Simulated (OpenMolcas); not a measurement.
## Single-point calculation, with input and output: C₄H₁₂MoO (part 2 of 2)

The same run, continued: C₄H₁₂MoO, SMILES [CH3][Mo]([CH3])([CH3])([CH3])=[O]; B3LYP/ANO-RCC-VDZP, RKS, DKH2 (OpenMolcas 26.06). The geometry comes from this level: GFN2-xTB.

Geometry of the input (Å):
```
Mo -0.1132  0.1093  0.6972
O  0.1257  -0.1549  2.3109
C  1.9569  -0.0444  -0.0311
H  2.5485  0.7488  0.4340
H  2.0129  0.1041  -1.1175
H  2.4782  -0.9765  0.1874
C  0.1301  2.0858  -0.1094
H  -0.0780  2.0877  -1.1956
H  1.0421  2.6748  0.0148
H  -0.6661  2.6942  0.3645
C  -2.0906  -0.1098  -0.1068
H  -2.6185  0.8160  0.2029
H  -2.7461  -0.9246  0.2135
H  -2.1138  -0.1288  -1.2102
C  0.0233  -1.9554  -0.0569
H  -0.8777  -2.5192  0.1944
H  0.8572  -2.5233  0.3568
H  0.1288  -1.9838  -1.1490
```

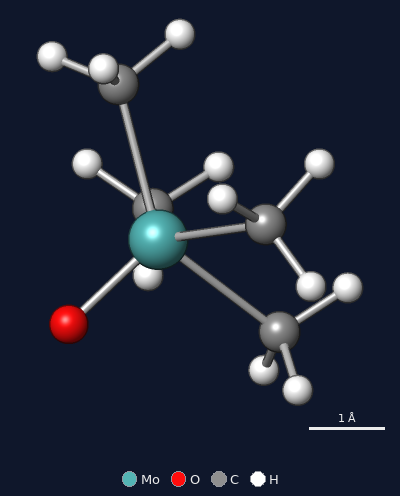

*The structure as given in the input (ball-and-stick view, seen at a tilt). Sticks mark near contacts.*

### What the program printed, continued
```
      Cartesian coordinates in angstrom:
      -----------------------------------------------------
      No.  Label        X            Y            Z
      -----------------------------------------------------
       1   MO1       -0.11321000   0.10928000   0.69718000
       2   O2         0.12573000  -0.15487000   2.31091000
       3   C3         1.95692000  -0.04435000  -0.03111000
       4   H4         2.54854000   0.74877000   0.43396000
       5   H5         2.01294000   0.10414000  -1.11746000
       6   H6         2.47820000  -0.97651000   0.18743000
       7   C7         0.13007000   2.08576000  -0.10939000
       8   H8        -0.07797000   2.08772000  -1.19558000
       9   H9         1.04215000   2.67480000   0.01484000
      10   H10       -0.66605000   2.69423000   0.36455000
      11   C11       -2.09062000  -0.10975000  -0.10677000
      12   H12       -2.61853000   0.81596000   0.20287000
      13   H13       -2.74610000  -0.92461000   0.21352000
      14   H14       -2.11375000  -0.12880000  -1.21019000
      15   C15        0.02335000  -1.95538000  -0.05690000
      16   H16       -0.87768000  -2.51924000   0.19437000
      17   H17        0.85717000  -2.52329000   0.35675000
      18   H18        0.12882000  -1.98384000  -1.14899000
      -----------------------------------------------------
      Nuclear repulsion energy =  609.28619874
--

++    Orbital specifications:
      -----------------------

      Symmetry species               1
                                     a
      Frozen orbitals                0
      Occupied orbitals             43
      Secondary orbitals           130
      Deleted orbitals               0
      Total number of orbitals     173
      Number of basis functions    173
--

      Molecular charge                           0.000

      Numerical integration parameters
      --------------------------------
      Radial quadrature type:                         MHL
      Size of radial grid:                            75
      Lebedev angular grid:                           29
      Angular grid pruned with the crowding factor:  3.00E+00
                                 and fading factor:  6.00E+00
      Screening threshold for integral computation:   1.00E-11
      Radial quadrature accuracy:                     1.00E-25
      Maximum batch size:                             128
      AO values are stored on disk
      The same grid will be used for all iterations.

      DFT functional specifications
      -----------------------------
      Using Libxc version: 6.2.2
      Please cite the following reference:
      S. Lehtola, C. Steigemann, M. J.T. Oliveira, and M. A.L. Marques.,  SoftwareX 7, 1–5 (2018) doi:10.1016/j.softx.2017.11.002

      * B3LYP

++    Optimization specifications:
      ----------------------------

      SCF Algorithm: LK-RI/DF
      LK screening threshold:                     4.50E-02
      Local-Exchange (LK) algorithm.
       - the density matrix is decomposed
      The actual AO density is used
      Number of density matrices in core                 5
      Maximum number of NDDO SCF iterations            100
      Maximum number of HF SCF iterations              100
      Threshold for SCF energy change             1.00E-09
      Threshold for density matrix                1.00E-04
      Threshold for Fock matrix                   1.50E-04
      Threshold for linear dependence             1.00E-09
      Threshold at which DIIS is turned on        1.50E-01
      Maximum depth in the DIIS procedure                5
      Maximum depth in the BFGS Hessian update          30
      Threshold at which QNR/C2DIIS is turned on  7.50E-02
      Threshold for Norm(delta) (QNR/C2DIIS)      1.00E-03
      All orbitals punched on: SCFORB
--

      Input vectors read from INPORB
      Orbital file label: *Guess orbitals

++ Convergence information
                                   B3LYP      iterations: Energy and convergence statistics

Iter     Tot. B3LYP      One-elec.       Two-elec.     Energy      Max Dij or  Max Fij      DNorm      TNorm      AccCon     Time
         Energy          Energy          Energy        Change      Delta Norm                                                in Sec.

 The total and one-electron energies are shifted by a value of      4000. a.u.

   1  -282.378747760 -3223.101242577  2331.436296073   0.00E+00    6.20E-01*   1.63E-01*    1.27E+01   5.62E+02   None         9.
   2  -276.218628950 -3306.536132643  2421.031304949   6.16E+00*   3.45E-01*   7.51E-02*    1.25E+01   5.72E+02   EDIIS        7.
   3  -282.785743542 -3247.274952748  2355.203010462  -6.57E+00*   4.31E-01*   9.68E-02*    1.25E+01   5.65E+02   EDIIS        7.
   4  -282.666802195 -3233.638131459  2341.685130519   1.19E-01*   3.49E-02*   5.19E-02*    1.26E+01   5.63E+02   EDIIS        7.
   5  -283.076723991 -3234.985266070  2342.622343336  -4.10E-01*   5.92E-02*   1.08E-02*    1.25E+01   5.63E+02   c2DIIS       7.
   6  -283.067582636 -3245.714695604  2353.360914224   9.14E-03*   2.42E-01*   2.87E-02*    1.25E+01   5.64E+02   RS-RFO H*    9.
   7  -283.002175304 -3224.276035099  2331.987661051   6.54E-02*   1.61E-01*   7.51E-02*    1.26E+01   5.62E+02   RS-RFO H*   12.
   8  -283.076942446 -3237.390245083  2345.027103893  -7.48E-02*   1.50E-01*   1.88E-02*    1.25E+01   5.64E+02   RS-RFO H*   21.
   9  -283.052754356 -3243.598635599  2351.259682499   2.42E-02*   9.89E-02*   3.47E-02*    1.25E+01   5.64E+02   RS-RFO H*   14.
  10  -283.084709117 -3238.824626465  2346.453718603  -3.20E-02*   3.17E-02*   2.81E-03*    1.25E+01   5.64E+02   RS-RFO H*   30.
  11  -283.084164270 -3238.431653748  2346.061290734   5.45E-04*   1.82E-02*   4.59E-03*    1.25E+01   5.64E+02   RS-RFO H*   11.
  12  -283.085189659 -3238.776286090  2346.404897687  -1.03E-03*   2.92E-03*   2.57E-04*    1.25E+01   5.64E+02   RS-RFO H*   11.
  13  -283.085189712 -3238.797336035  2346.425947579  -5.27E-08*   1.42E-03*   3.50E-04*    1.25E+01   5.64E+02   RS-RFO H*   11.
  14  -283.085193582 -3238.771909572  2346.400517246  -3.87E-06*   5.28E-04    6.69E-05     1.25E+01   5.64E+02   RS-RFO H*   11.
  15  -283.085193712 -3238.782045250  2346.410652794  -1.30E-07*   2.47E-04    8.05E-05     1.25E+01   5.64E+02   RS-RFO H*   11.
  16  -283.085193838 -3238.778625845  2346.407233262  -1.27E-07*   7.15E-05    8.96E-06     1.25E+01   5.64E+02   RS-RFO H*   11.
  17  -283.085193841 -3238.778591469  2346.407198884  -2.31E-09*   2.16E-05    4.66E-06     1.25E+01   5.64E+02   RS-RFO H*   11.
  18  -283.085193842 -3238.778627329  2346.407234743  -8.77E-10    1.11E-05    9.41E-07     1.25E+01   5.64E+02   RS-RFO H*   11.

       Convergence after  18 Iterations
--

 *****************************************************************************************************************************
 *                                             SCF/KS-DFT Program, Final results                                             *
 *                                                       Final Results                                                       *
 *****************************************************************************************************************************

::    Total KS-DFT energy                           -4283.0851938417
      One-electron energy                           -7238.7786273291
      Two-electron energy                            2346.4072347434
      Nuclear repulsion energy                        609.2861987441
      Kinetic energy (interpolated)                  4710.5497134284
      Virial theorem                                    0.9092537930
      Total spin, S(S+1)                                0.0000000000
      Total spin, S                                     0.0000000000
      Max non-diagonal density matrix element           0.0000069184
      Max non-diagonal Fock matrix element              0.0000005924

      No orbitals printed

++    Molecular charges:
      ------------------

      Mulliken charges per centre
      ---------------------------

                MO1     O2      C3      H4      H5      H6      C7      H8      H9      H10     C11     H12
      Total   41.1740  8.4483  5.8033  1.0760  1.0766  1.1001  5.9243  1.0594  1.0884  1.0613  5.9219  1.0618

      N-E      0.8260 -0.4483  0.1967 -0.0760 -0.0766 -0.1001  0.0757 -0.0594 -0.0884 -0.0613  0.0781 -0.0618

                H13     H14     C15     H16     H17     H18
      Total    1.0807  1.0667  5.8032  1.0899  1.0860  1.0780

      N-E     -0.0807 -0.0667  0.1968 -0.0899 -0.0860 -0.0780

      Total electronic charge=   86.000000

      Total            charge=   -0.000000
--

++    Static properties:
      ------------------

      LoProp Charges per center

                   MO1      O2       C3       H4       H5       H6       C7       H8       H9       H10
      Nuclear     42.0000   8.0000   6.0000   1.0000   1.0000   1.0000   6.0000   1.0000   1.0000   1.0000
      Electronic -40.5354  -8.4716  -6.5494  -0.8888  -0.8912  -0.8853  -6.6458  -0.8824  -0.8677  -0.8876

      Total        1.4646  -0.4716  -0.5494   0.1112   0.1088   0.1147  -0.6458   0.1176   0.1323   0.1124

                   C11      H12      H13      H14      C15      H16      H17      H18
      Nuclear      6.0000   1.0000   1.0000   1.0000   6.0000   1.0000   1.0000   1.0000
      Electronic  -6.6425  -0.8863  -0.8686  -0.8811  -6.5504  -0.8911  -0.8832  -0.8913

      Total       -0.6425   0.1137   0.1314   0.1189  -0.5504   0.1089   0.1168   0.1087
--

++    Natural Bond Order analysis
      ---------------------------
      Based on LoProp computed density
      -------------------------------------------------------------------------------------
      Atom A       Atom B       Bond Order | Atom A       Atom B       Bond Order
        MO1          C3             0.776  |   MO1          C11            0.776
        MO1          C7             0.777  |   MO1          C15            0.775
      -------------------------------------------------------------------------------------
      NBO located      6.207 electrons involved in    4 bonds.
      NBO located      1.006 non-bonded electrons on atom MO1
      NBO located      0.997 non-bonded electrons on atom MO1
      NBO located      1.000 non-bonded electrons on atom MO1
      NBO located      1.000 non-bonded electrons on atom MO1
      NBO located      1.000 non-bonded electrons on atom MO1
      NBO located      1.000 non-bonded electrons on atom MO1
      NBO located      1.000 non-bonded electrons on atom MO1
      NBO located      1.000 non-bonded electrons on atom MO1
      NBO located      1.000 non-bonded electrons on atom MO1
      NBO located      1.000 non-bonded electrons on atom MO1
      NBO located      1.000 non-bonded electrons on atom MO1
      NBO located      1.000 non-bonded electrons on atom MO1
      NBO located      1.000 non-bonded electrons on atom MO1
      NBO located      1.000 non-bonded electrons on atom MO1
      NBO located      1.000 non-bonded electrons on atom MO1
      NBO located      1.000 non-bonded electrons on atom O2
      NBO located      0.985 non-bonded electrons on atom C3
      NBO located      0.987 non-bonded electrons on atom C7
      NBO located      0.987 non-bonded electrons on atom C11
      NBO located      0.985 non-bonded electrons on atom C15
      The remaining   22.598 electrons are to be considered as diffuse
--

++    Molecular properties:
      ---------------------

      Charge (e):
                      =   -0.0000
      Dipole Moment (debye):
      Origin of the operator (angstrom)=   -0.0510    0.0460    0.5681
                   X= -9.8043E-01               Y=  1.0587E+00               Z= -1.7880E+00           Total=  2.2976E+00
      Quadrupole Moment (debye*angstrom):
      Origin of the operator (angstrom)=   -0.0510    0.0460    0.5681
                  XX= -5.8335E+01              XY= -1.2030E-01              XZ= -5.1165E-01              YY= -5.8493E+01
                  YZ=  5.4772E-01              ZZ= -6.2977E+01
      In traceless form (debye*angstrom)
                  XX=  2.4000E+00              XY= -1.8045E-01              XZ= -7.6748E-01              YY=  2.1633E+00
                  YZ=  8.2157E-01              ZZ= -4.5633E+00
--

--- Stop Module: scf /rc=_RC_ALL_IS_WELL_ ---
--- Module scf spent 3 minutes 35 seconds ---

.##################.
.# Happy landing! #.
.##################.

    Timing: Wall=247.03 User=241.24 System=5.73
```

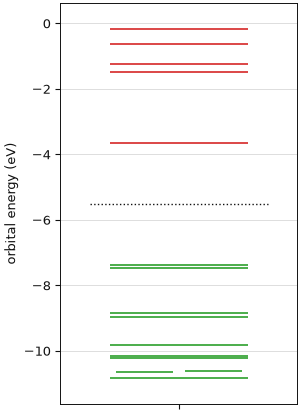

*Orbital energies near the frontier; the dotted line parts filled from empty levels, and levels within 0.02 eV of each other stand side by side.*

Highest filled −7.38 eV, lowest empty −3.64 eV, 3.74 eV apart.

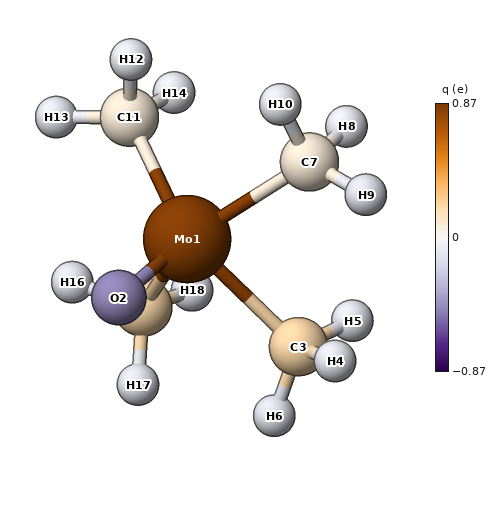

*Mulliken charges, as the colour of each atom (ball-and-stick view, seen at a tilt; atoms are numbered from 1 in the order of the input; Mulliken charges depend strongly on the basis).*

By element: Mo +0.83, O −0.45, C +0.08 to +0.20 and H −0.10 to −0.06 e.

Time and hardware: the OpenMolcas run behind this (18 atoms in its input) needed 4.1 min of wall time on one thread of Arm Neoverse N1. The command was `pymolcas job.input > job.log`.
